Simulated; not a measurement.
**Tl_Zn in ZnO (P6_3mc), charge +1**

Wanted: the geometry of Tl_Zn at charge +1 in ZnO (P6_3mc), and the states that it brings. We take a cell of 72 host atoms with 1 Zn taken out and 1 Tl put in.

Program: an electronic-structure code. Level of theory: plane-wave PAW DFT, r2SCAN; relaxation and single points of a defect supercell at fixed charge in a uniform background. Results are calculated unless marked as measured.

### 1. The starting structure

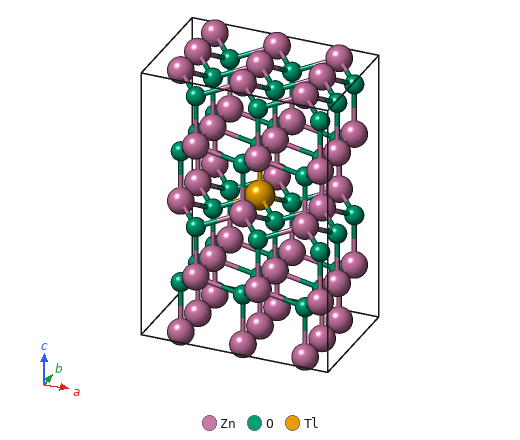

Start, viewed slightly off an axis; zinc pink, oxygen teal, thallium orange. Some periodic images of atoms are drawn too.

The cell holds 72 atoms: 35 Zn, 36 O and 1 Tl. Its edges and angles: a = 9.705 Å, b = 9.705 Å, c = 10.424 Å, α = 90.0°, β = 90.0°, γ = 120.0°. It derives from ZnO (space group P6_3mc). Nearest the centre at fractional (0.444, 0.556, 0.500): Tl38 at 0.00 Å, O11 at 1.97 Å, O43 at 1.97 Å, O35 at 1.97 Å, O40 at 1.98 Å, Zn9 at 3.21 Å, Zn41 at 3.21 Å, Zn13 at 3.21 Å. The cell carries charge +1.

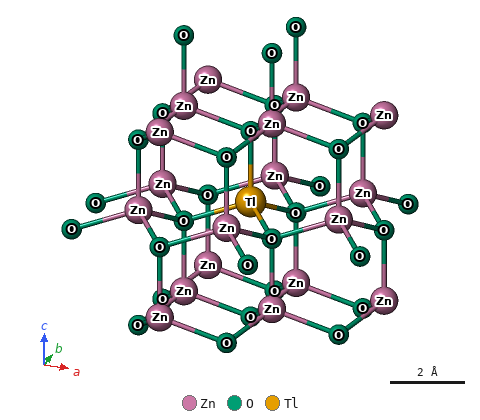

The atoms within 5 Å of the centre.

Coordinates:

```xyz
72
Lattice="9.7047 0.0000 0.0000 -4.8523 8.4045 0.0000 0.0000 0.0000 10.4244" Properties=species:S:1:pos:R:3 pbc="T T T"
Zn    1.6174    0.9338    2.6083
Zn    0.0000    1.8677    0.0022
O     1.6174    0.9338    4.5862
O     0.0000    1.8677    1.9801
Zn    1.6174    0.9338    7.8205
Zn    0.0000    1.8677    5.2144
O     1.6174    0.9338    9.7984
O     0.0000    1.8677    7.1923
Zn    0.0000    3.7353    2.6083
Zn   -1.6174    4.6692    0.0022
O     0.0000    3.7353    4.5862
O    -1.6174    4.6692    1.9801
Zn    0.0000    3.7353    7.8205
Zn   -1.6174    4.6692    5.2144
O     0.0000    3.7353    9.7984
O    -1.6174    4.6692    7.1923
Zn   -1.6174    6.5368    2.6083
Zn   -3.2349    7.4707    0.0022
O    -1.6174    6.5368    4.5862
O    -3.2349    7.4707    1.9801
Zn   -1.6174    6.5368    7.8205
Zn   -3.2349    7.4707    5.2144
O    -1.6174    6.5368    9.7984
O    -3.2349    7.4707    7.1923
Zn    4.8523    0.9338    2.6083
Zn    3.2349    1.8677    0.0022
O     4.8523    0.9338    4.5862
O     3.2349    1.8677    1.9801
Zn    4.8523    0.9338    7.8205
Zn    3.2349    1.8677    5.2144
O     4.8523    0.9338    9.7984
O     3.2349    1.8677    7.1923
Zn    3.2349    3.7353    2.6083
Zn    1.6174    4.6692    0.0022
O     3.2349    3.7353    4.5862
O     1.6174    4.6692    1.9801
Zn    3.2349    3.7353    7.8205
Tl    1.6174    4.6692    5.2144
O     3.2349    3.7353    9.7984
O     1.6174    4.6692    7.1923
Zn    1.6174    6.5368    2.6083
Zn    0.0000    7.4707    0.0022
O     1.6174    6.5368    4.5862
O     0.0000    7.4707    1.9801
Zn    1.6174    6.5368    7.8205
Zn    0.0000    7.4707    5.2144
O     1.6174    6.5368    9.7984
O     0.0000    7.4707    7.1923
Zn    8.0872    0.9338    2.6083
Zn    6.4698    1.8677    0.0022
O     8.0872    0.9338    4.5862
O     6.4698    1.8677    1.9801
Zn    8.0872    0.9338    7.8205
Zn    6.4698    1.8677    5.2144
O     8.0872    0.9338    9.7984
O     6.4698    1.8677    7.1923
Zn    6.4698    3.7353    2.6083
Zn    4.8523    4.6692    0.0022
O     6.4698    3.7353    4.5862
O     4.8523    4.6692    1.9801
Zn    6.4698    3.7353    7.8205
Zn    4.8523    4.6692    5.2144
O     6.4698    3.7353    9.7984
O     4.8523    4.6692    7.1923
Zn    4.8523    6.5368    2.6083
Zn    3.2349    7.4707    0.0022
O     4.8523    6.5368    4.5862
O     3.2349    7.4707    1.9801
Zn    4.8523    6.5368    7.8205
Zn    3.2349    7.4707    5.2144
O     4.8523    6.5368    9.7984
O     3.2349    7.4707    7.1923
```

Screening for the image-charge correction: ε∞ = (5.30, 5.30, 5.34), ε0 = (10.07, 10.07, 10.93), from a response run on this crystal (DFPT, PBEsol) at that run's own cell.

The cell's shortest repeat is 9.7 Å.

### 2. Geometry, r2SCAN

Each atom starts 0.05 Å or so off its site in a random direction: a symmetric start keeps its symmetry, and would miss off-centre moves and Jahn–Teller distortions. Forces are taken at one point at (¼, ¼, ¼). The cell holds 1 electron fewer than the neutral one, with a uniform background that keeps it neutral on the whole.

The input, qp1.relax/input.yaml:

```yaml
crystal:
  lattice:
    - [3.23489549, 0.0, 0.0]
    - [-1.61744775, 2.80150168, 0.0]
    - [0.0, 0.0, 5.2122085]
  atoms:
    - { symbol: Zn, position: [0.66666667, 0.33333333, 0.50041752] }
    - { symbol: Zn, position: [0.33333333, 0.66666667, 0.00041752] }
    - { symbol: O, position: [0.66666667, 0.33333333, 0.87989248] }
    - { symbol: O, position: [0.33333333, 0.66666667, 0.37989248] }
  supercell: [3, 3, 2]
  defects: [{ substitution: { at: 37, symbol: Tl } }]
total_charge: 1
basis:
  ecutwfc: 500
  xc_grid: 2
hamiltonian:
  xc: r2scan
  pseudopotentials: { kind: paw, paw: { folder: soft_1 } }
kpoints:
  mp_grid: { grid: [1, 1, 1], shift: [0.25, 0.25, 0.25] }
scf:
  occupations: { method: fixed }
  max_iter: 60
output:
  forces: true
  charged_corrections: { epsilon: [5.3, 5.3, 5.34], static_epsilon: [10.07, 10.07, 10.93] }
relax:
  f_tol: 0.02
  max_steps: 80
  random_displacement: { amplitude: 0.05, seed: 5959 }
checkpoint:
  write: "../qp1.relax.run"
  compress: false
  write_wavefunctions: true
  write_every: 100000
```

The run is started by

```sh
$ dft run input.yaml --threads 4 --pin off --max-ram 15073MiB --backend cpu --events-out ev --progress --plain --runs-dir out
```

Numbers of over 12 decimals in the logs are rounded to 6 here.

Output:

```text
[... repeated set-up lines and file paths are left out, and long positions are rounded to six places ...]
Engine: dft, aarch64-unknown-linux-gnu
Pseudopotentials: kind: paw
Pseudopotential: Zn, paw, valence charge 12, recommended cutoff 500 eV (meta_gga), soft_1/Zn.paw
Pseudopotential: O, paw, valence charge 6, recommended cutoff 500 eV (meta_gga), soft_1/O.paw
Pseudopotential: Tl, paw, valence charge 13, recommended cutoff 500 eV (meta_gga), soft_1/Tl.paw
Functional definition: r2SCAN
  parameter k0 = 0.174
  parameter k1 = 0.065
  parameter a1 = 4.9479
  exchange = r2scan_x(k0 = k0, k1 = k1, a1 = a1)
  correlation = r2scan_c
Crystal: 72 atoms, lattice volume = 850.248 Å³
Basis set: ecut = 500 eV, 21561 PW (Γ), exchange–correlation on 144×144×160 points (8 copies of the dense FFT grid, shifted against one another)
Bands: 396, of which v1, the nominal top of the filled ones, is band 324 counted from 1 (323 counted from 0)
Symmetry: 1 space group operations
k-points: 1
Non-local potential: Zn, projectors of the file, l = 0: 2, l = 1: 2, l = 2: 3, l = 3: 1
Non-local potential: O, projectors of the file, l = 0: 2, l = 1: 2, l = 2: 1
Non-local potential: Tl, projectors of the file, l = 0: 2, l = 1: 2, l = 2: 2, l = 3: 1
PAW form: soft (Blöchl's): semilocal exchange-correlation on the pseudo side does not see the compensation charge
PAW frozen core: Zn, regenerated for the run's functional (the file was generated under x = pbe(κ = 0.804, μ = 0.219515), c = pbe(β = 0.066725))
PAW frozen core: O, regenerated for the run's functional (the file was generated under x = pbe(κ = 0.804, μ = 0.219515), c = pbe(β = 0.066725))
PAW frozen core: Tl, regenerated for the run's functional (the file was generated under x = pbe(κ = 0.804, μ = 0.219515), c = pbe(β = 0.066725))
PAW one-centre angular grid: Zn, 590 points (default); XC on 160 Gauss nodes
PAW one-centre angular grid: O, 302 points (default); XC on 160 Gauss nodes
PAW one-centre angular grid: Tl, 590 points (default); XC on 160 Gauss nodes
Initial density: superposition of atomic densities (chi_scale 0.1, normalization cell, long waves kept (reshape's long-wave potential 0.14 eV rms))
Initial wavefunctions: pseudopotential atomic-orbital guess
Functional: x = r2scan, c = r2scan; τ floored in thin density (d = 2e-4 eV/Å³)
SCF iter   1: F=—  HF=-148376.374935 eV  |F-HF|=—  |Δ(HF+E_count)|=         —  Δρ=1.29e-1  dr2=7.45e1  dr2_τ=1.66e0  ethr=3.10e-3  ⟨swp⟩=4.0  Hψ=1443  notcnv=0  defer=69
preconditioner: auto → Resta (q_TF=auto, 2.608 Å⁻¹)  ε∞=5.7  [insulator: Δε(μ)=2.885 eV  Ē_g=14.988 eV  n_scr=242 (ndim 8)  ℏωp=32.4 eV  f_vac=0.000  ε∞_Penn≈5.7]
SCF iter   2: F=—  HF=-148356.791130 eV  |F-HF|=—  |Δ(HF+E_count)|=    1.96e1  Δρ=3.13e-2  dr2=7.07e0  dr2_τ=3.25e-1  ethr=3.10e-3  ⟨swp⟩=3.0  Hψ=726  notcnv=0  defer=70
SCF iter   3: F=—  HF=-148355.787285 eV  |F-HF|=—  |Δ(HF+E_count)|=    1.00e0  Δρ=2.16e-2  dr2=3.22e0  dr2_τ=7.02e-2  ethr=1.09e-3  ⟨swp⟩=2.0  Hψ=716  notcnv=0  defer=70
SCF iter   4: F=—  HF=-148355.787519 eV  |F-HF|=—  |Δ(HF+E_count)|=   2.34e-4  Δρ=8.62e-3  dr2=2.93e-1  dr2_τ=1.17e-2  ethr=4.98e-4  ⟨swp⟩=2.0  Hψ=618  notcnv=0  defer=70
SCF iter   5: F=—  HF=-148356.018637 eV  |F-HF|=—  |Δ(HF+E_count)|=   2.31e-1  Δρ=3.30e-3  dr2=8.75e-2  dr2_τ=4.31e-3  ethr=4.53e-5  ⟨swp⟩=2.0  Hψ=716  notcnv=0  defer=70
SCF iter   6: F=—  HF=-148355.995157 eV  |F-HF|=—  |Δ(HF+E_count)|=   2.35e-2  Δρ=1.42e-3  dr2=8.73e-3  dr2_τ=1.71e-4  ethr=1.35e-5  ⟨swp⟩=2.0  Hψ=652  notcnv=0  defer=70
SCF iter   7: F=—  HF=-148355.998436 eV  |F-HF|=—  |Δ(HF+E_count)|=   3.28e-3  Δρ=3.04e-4  dr2=5.51e-4  dr2_τ=3.07e-5  ethr=1.35e-6  ⟨swp⟩=2.0  Hψ=653  notcnv=0  defer=70
SCF iter   8: F=—  HF=-148355.998670 eV  |F-HF|=—  |Δ(HF+E_count)|=   2.34e-4  Δρ=2.70e-4  dr2=3.22e-4  dr2_τ=1.01e-5  ethr=8.50e-8  ⟨swp⟩=2.0  Hψ=652  notcnv=0  defer=70
SCF iter   9: F=—  HF=-148355.998481 eV  |F-HF|=—  |Δ(HF+E_count)|=   1.88e-4  Δρ=4.57e-5  dr2=1.45e-5  dr2_τ=5.21e-7  ethr=4.97e-8  ⟨swp⟩=2.0  Hψ=611  notcnv=0  defer=70
SCF iter  10: F=-148355.998483 eV  HF=-148355.998486 eV  |F-HF|=3.25e-6  |Δ(HF+E_count)|=   4.35e-6  Δρ=2.57e-5  dr2=4.21e-6  dr2_τ=4.84e-7  ethr=1.54e-9  ⟨swp⟩=4.0  Hψ=1330  notcnv=0
SCF 1 converged in 10 iterations: F = -148355.998483 eV  dr2 = 4.21e-6
  greatest PAW one-centre occupation: 0.987 electrons in one spin orbital (limit 2), on the Zn atom at site 65 (counted from 0), in its partial waves of l = 2
relax step   1: F+E_penalty+E_count = -148355.99848258 eV  Δ(F+E_penalty+E_count) = +0.000e0 eV  max|allowed force component| = 4.025e0 eV/Å  Δτ_max = 0.0000 Å  (10 SCF iters, dr2 threshold 1.00e-5 eV, accepted)
[... the SCF cycles and remarks between the steps are left out from here to the last step ...]
relax step   2: F+E_penalty+E_count = -148357.97186136 eV  Δ(F+E_penalty+E_count) = -1.973e0 eV  max|allowed force component| = 7.945e-1 eV/Å  Δτ_max = 0.1403 Å  (7 SCF iters, dr2 threshold 1.00e-4 eV, accepted)
relax step   3: F+E_penalty+E_count = -148358.53893969 eV  Δ(F+E_penalty+E_count) = -5.671e-1 eV  max|allowed force component| = 1.037e-1 eV/Å  Δτ_max = 0.0625 Å  (7 SCF iters, dr2 threshold 3.95e-5 eV, accepted)
relax step   4: F+E_penalty+E_count = -148358.54768307 eV  Δ(F+E_penalty+E_count) = -8.743e-3 eV  max|allowed force component| = 5.178e-2 eV/Å  Δτ_max = 0.0189 Å  (7 SCF iters, dr2 threshold 6.73e-7 eV, accepted)
relax step   5: F+E_penalty+E_count = -148358.54759361 eV  Δ(F+E_penalty+E_count) = +8.947e-5 eV  max|allowed force component| = 3.963e-2 eV/Å  Δτ_max = 0.0145 Å  (7 SCF iters, rejected (line search))
relax step   6: F+E_penalty+E_count = -148358.54768314 eV  Δ(F+E_penalty+E_count) = -6.144e-8 eV  max|allowed force component| = 5.177e-2 eV/Å  Δτ_max = 0.0000 Å  (7 SCF iters, accepted)
relax step   7: F+E_penalty+E_count = -148358.54759882 eV  Δ(F+E_penalty+E_count) = +8.431e-5 eV  max|allowed force component| = 3.985e-2 eV/Å  Δτ_max = 0.0142 Å  (6 SCF iters, dr2 threshold 6.68e-7 eV, rejected (line search))
relax step   8: F+E_penalty+E_count = -148358.54822189 eV  Δ(F+E_penalty+E_count) = -5.388e-4 eV  max|allowed force component| = 2.100e-2 eV/Å  Δτ_max = 0.0071 Å  (7 SCF iters, accepted)
SCF iter   1: F=—  HF=-148358.547320 eV  |F-HF|=—  |Δ(HF+E_count)|=         —  Δρ=3.02e-4  dr2=4.21e-4  dr2_τ=1.74e-3  ethr=5.20e-7  ⟨swp⟩=4.0  Hψ=895  notcnv=0  defer=70
SCF iter   2: F=—  HF=-148358.547736 eV  |F-HF|=—  |Δ(HF+E_count)|=   4.16e-4  Δρ=1.59e-4  dr2=9.32e-5  dr2_τ=3.52e-6  ethr=6.49e-8  ⟨swp⟩=2.0  Hψ=742  notcnv=0  defer=70
SCF iter   3: F=—  HF=-148358.548432 eV  |F-HF|=—  |Δ(HF+E_count)|=   6.96e-4  Δρ=5.74e-5  dr2=2.16e-5  dr2_τ=2.78e-6  ethr=1.44e-8  ⟨swp⟩=2.0  Hψ=655  notcnv=0  defer=65
SCF iter   4: F=—  HF=-148358.548429 eV  |F-HF|=—  |Δ(HF+E_count)|=   2.55e-6  Δρ=1.40e-5  dr2=1.76e-6  dr2_τ=1.47e-7  ethr=3.33e-9  ⟨swp⟩=2.0  Hψ=655  notcnv=0  defer=65
SCF iter   5: F=—  HF=-148358.548430 eV  |F-HF|=—  |Δ(HF+E_count)|=   3.06e-7  Δρ=5.68e-6  dr2=3.82e-7  dr2_τ=1.64e-8  ethr=2.71e-10  ⟨swp⟩=2.0  Hψ=655  notcnv=0  defer=65
SCF iter   6: F=—  HF=-148358.548430 eV  |F-HF|=—  |Δ(HF+E_count)|=   1.36e-8  Δρ=3.68e-6  dr2=1.31e-7  dr2_τ=8.42e-9  ethr=1.54e-11  ⟨swp⟩=4.0  Hψ=1335  notcnv=0
SCF iter   7: F=-148358.548430 eV  HF=-148358.548430 eV  |F-HF|=3.43e-9  |Δ(HF+E_count)|=   2.81e-8  Δρ=1.01e-6  dr2=6.58e-9  dr2_τ=1.99e-10  ethr=1.54e-11  ⟨swp⟩=4.0  Hψ=1330  notcnv=0
SCF 9 converged in 7 iterations: F = -148358.548430 eV  dr2 = 6.58e-9
relax step   9: F+E_penalty+E_count = -148358.54842958 eV  Δ(F+E_penalty+E_count) = -2.077e-4 eV  max|allowed force component| = 2.174e-3 eV/Å  Δτ_max = 0.0030 Å  (7 SCF iters, accepted)
NSCF: frozen V_eff on 1 k-points
the band table was solved once a step of the walk had ended and its energy, with any forces and stress, was formed, with the checks that follow a solve (1557 applications of the Hamiltonian). They found nothing against the state; [...]
iter 1 solved again at ethr=1.02e-12 eV; its pass at ethr=3.10e-3 eV (dr2=6.64e-9 eV) is discarded
SCF iter   1: F=—  HF=-148358.548430 eV  |F-HF|=—  |Δ(HF+E_count)|=         —  Δρ=1.01e-6  dr2=6.57e-9  dr2_τ=2.00e-10  ethr=1.02e-12  ⟨swp⟩=2.0  Hψ=1422  notcnv=0
SCF iter   2: F=-148358.548430 eV  HF=-148358.548430 eV  |F-HF|=6.11e-10  |Δ(HF+E_count)|=  1.46e-10  Δρ=4.84e-7  dr2=2.41e-9  dr2_τ=6.84e-11  ethr=1.01e-12  ⟨swp⟩=3.0  Hψ=998  notcnv=0
SCF 10 converged in 2 iterations: F = -148358.548430 eV  dr2 = 2.41e-9
NSCF: frozen V_eff on 1 k-points
the band table was solved once a step of the walk had ended and its energy, with any forces and stress, was formed, with the checks that follow a solve (1112 applications of the Hamiltonian). They found nothing against the state; [...]
SCF converged after 2 iterations
Free energy (F): -148358.548430 eV
Harris-Foulkes:  -148358.548430 eV  (|F-HF|=6.11e-10)
Internal energy: -148358.548430 eV  (E = F + TS)
E sigma→0 (E₀):  -148358.548430 eV
Fermi energy:    6.948989 eV
--- Per-component energies (eV) ---
  E_band       = 937.051179
  E_kinetic    = 11458.706777
  E_local      = -78775.819479  (includes V_loc(G=0)·N_el)
  E_nonlocal   = 31295.562848
  E_hartree    = 29731.282409
  E_xc         = -5137.718033
  E_vxc        = -5553.396066  (∫ρ·V_xc dr)
  E_paw        = -83305.366217  (= ΣΔE_a)
  E_vpaw       = -17279.348126  (= ΣTr[D̂ρ^β])
  E_aug_tail   = 0.011552  (compensation charges beyond the density's cutoff)
  E_vtau       = 328.768866  (kinetic-family band-sum trace: ∫τ·v_τ [+ j·A + Jᵃ·Aᵃ] dr)
  E_ewald      = -53618.706369
  E_core_change = -6.501917  (= ΣΔE_core)
  E_smearing   = -0.000000  (= −TS)
  E_closure    = 0.000000  (closes the sum)
  E_deformation_potential = 14.391023  (in the stress; not in F)
  Σ components = -148358.548430   (vs F -148358.548430, Δ=0.00e0)
--- Forces (eV/Å), atoms counted from 1 ---
  atom   1  Zn    -0.00003822    -0.00114743    -0.00107196
  atom   2  Zn     0.00047921     0.00061530    -0.00038754
  [... 6 atoms left out ...]
  atom   9  Zn    -0.00039981    -0.00104638    -0.00152560
  [... 1 atom left out ...]
  atom  11  O      0.00124577     0.00017005     0.00200741
  [... 1 atom left out ...]
  atom  13  Zn    -0.00170813    -0.00114599     0.00162018
  [... 19 atoms left out ...]
  atom  33  Zn     0.00024217    -0.00047646    -0.00097699
  [... 1 atom left out ...]
  atom  35  O      0.00049083    -0.00208123     0.00169649
  [... 2 atoms left out ...]
  atom  38  Tl    -0.00051554     0.00067638     0.00178216
  [... 1 atom left out ...]
  atom  40  O      0.00049643     0.00001003    -0.00145568
  atom  41  Zn     0.00048394     0.00039675    -0.00113908
  [... 1 atom left out ...]
  atom  43  O     -0.00158920     0.00019535     0.00217645
  [... 1 atom left out ...]
  atom  45  Zn    -0.00039142     0.00076447     0.00184494
  [... 27 atoms left out ...]
  max |Σ_I F_I| component: 2.98e-2 eV/Å
--- Charged-cell corrections in eV (Makov–Payne, q = +1.000 e, ε = [10.070, 10.070, 10.930]) ---
  F (periodic)     = -148358.548430  (uncorrected; the corrections below are reported, never added to it)
  E_corr1          = +0.209311  (monopole, q²α_M/2ε̄L, of the cell on which ε is isotropic)
  F Makov-Payne    = -148358.339118  (F + E_corr1; no measured alignment; for a localised charge, not one spread in a band: unchecked)
  no potential alignment in this run, which stands beside a crystal: run the host's input off dft write-host-input, and read the two finished runs by dft place-levels (neither reads a slab, a wire or a sheet, whose cell leaves a vacuum)
--- Band table (eV) ---
  k-point 0: bands = ["-12.0933", "-11.9749", "-11.9145", "-11.8774", [... 388 left out ...] "17.8244", "17.9858", "18.0186", "18.0561"]
--- Relaxed structure (9 steps of the walk, 7 accepted, 0 SCFs on fresh bases) ---
  F+E_penalty+E_count = -148358.54842958 eV   max|allowed force component| = 2.174e-3 eV/Å
  atoms:
    - { symbol: Zn, position: [0.221626, 0.110074, 0.250018] }
    - { symbol: Zn, position: [0.109103, 0.219400, -9.19512348407231e-5] }
    [... 6 atoms left out ...]
    - { symbol: Zn, position: [0.216194, 0.441275, 0.241293] }
    [... 1 atom left out ...]
    - { symbol: O, position: [0.201684, 0.434059, 0.434022] }
    [... 1 atom left out ...]
    - { symbol: Zn, position: [0.215011, 0.440578, 0.758172] }
    [... 19 atoms left out ...]
    - { symbol: Zn, position: [0.557955, 0.441583, 0.241618] }
    [... 1 atom left out ...]
    - { symbol: O, position: [0.563898, 0.435615, 0.434249] }
    [... 2 atoms left out ...]
    - { symbol: Tl, position: [0.443018, 0.556420, 0.498892] }
    [... 1 atom left out ...]
    - { symbol: O, position: [0.444174, 0.555434, 0.706379] }
    - { symbol: Zn, position: [0.558277, 0.783327, 0.241307] }
    [... 1 atom left out ...]
    - { symbol: O, position: [0.565433, 0.797769, 0.434044] }
    [... 1 atom left out ...]
    - { symbol: Zn, position: [0.559027, 0.784586, 0.758166] }
    [... 27 atoms left out ...]
```

Elapsed: 4.6 min, on 4 threads of Arm Neoverse V2, shared host; peak memory 2.9 GiB.

Relaxation path:

```
step  energy less that of the first step (eV)  largest force component (eV/Å)
   1                                   0.0000                          4.0255
   2                                  -1.9734                          0.7945
   3                                  -2.5405                          0.1037
   4                                  -2.5492                          0.0518
   5                                  -2.5491                          0.0396
   6                                  -2.5492                          0.0518
   7                                  -2.5491                          0.0398
   8                                  -2.5497                          0.0210
   9                                  -2.5499                          0.0022
```

Relaxation steps 5, 7 were tried and not accepted.

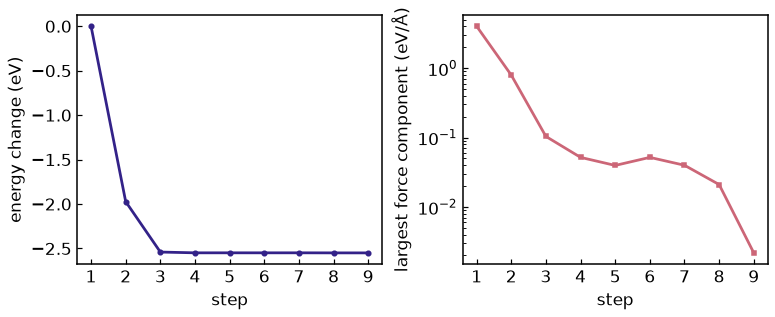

Energy and largest force along the relaxation.

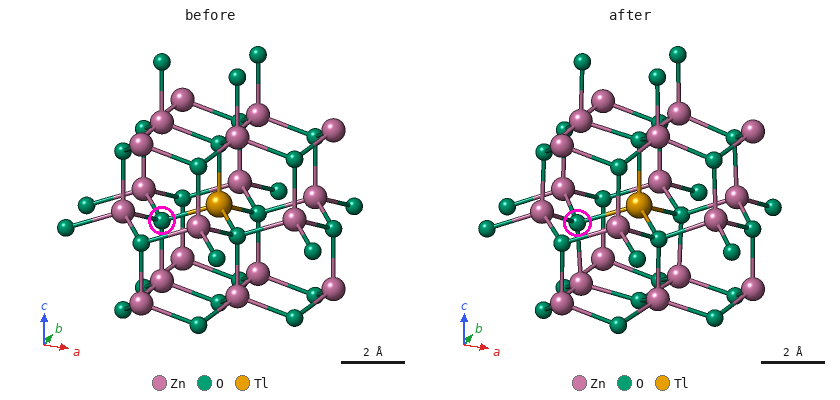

Before and after: the atoms that start within 5 Å of the centre. O11, which moves most, is ringed if it is among them.

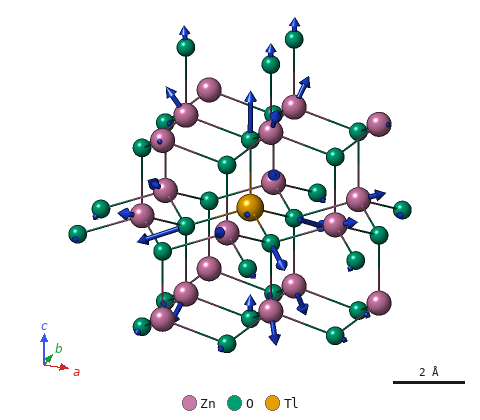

Displacements in the relaxation from the typed sites near the centre, exaggerated, the mean shift taken out; the longest in the cell stands for 0.18 Å.

The atoms that moved most (Å, from the sites as typed, ahead of the random displacement, the mean shift of all atoms taken out):

```
atom      dx      dy      dz  length
 O11  -0.144  -0.087  -0.063   0.180
 O43   0.003   0.168  -0.063   0.180
 O40   0.002  -0.001   0.170   0.170
 O35   0.128  -0.074  -0.061   0.160
 Zn9  -0.039  -0.027  -0.094   0.105
Zn41   0.004   0.047  -0.094   0.105
Zn33   0.042  -0.024  -0.091   0.103
Zn37   0.055  -0.031   0.079   0.101
```

The largest force component ends at 0.0022 eV/Å, within the tolerance of 0.02 eV/Å. The energy fell by 2.55 eV, counted from the randomly displaced start.

Neighbours of Tl38 at the end:

```
atom  distance (Å)
 O11         2.138
 O43         2.138
 O35         2.140
 O40         2.163
 O36         3.150
 Zn9         3.293
Zn41         3.294
Zn14         3.294
Zn46         3.294
Zn33         3.305
 Zn6         3.305
Zn70         3.306
Zn30         3.307
Zn62         3.308
Zn13         3.313
Zn45         3.314
```

(Part 1 of 2 ends here.)

[Logs are printed without paths, hosts, clocks, repeated set-up lines and the standing remarks that a program may print on its own settings, such as how far it seeks lower states.]

[Hosts, paths, dates, database ids (printed as entryN), source tags and the programs' standing remarks are cut or masked in the printed files.]

[A defect's name tells the site on which it was built; relaxed atoms can leave that site.]

[For some hosts the program warned that the k-mesh of the response run may be too coarse for force constants and the static dielectric constant; such warnings are not shown here.]
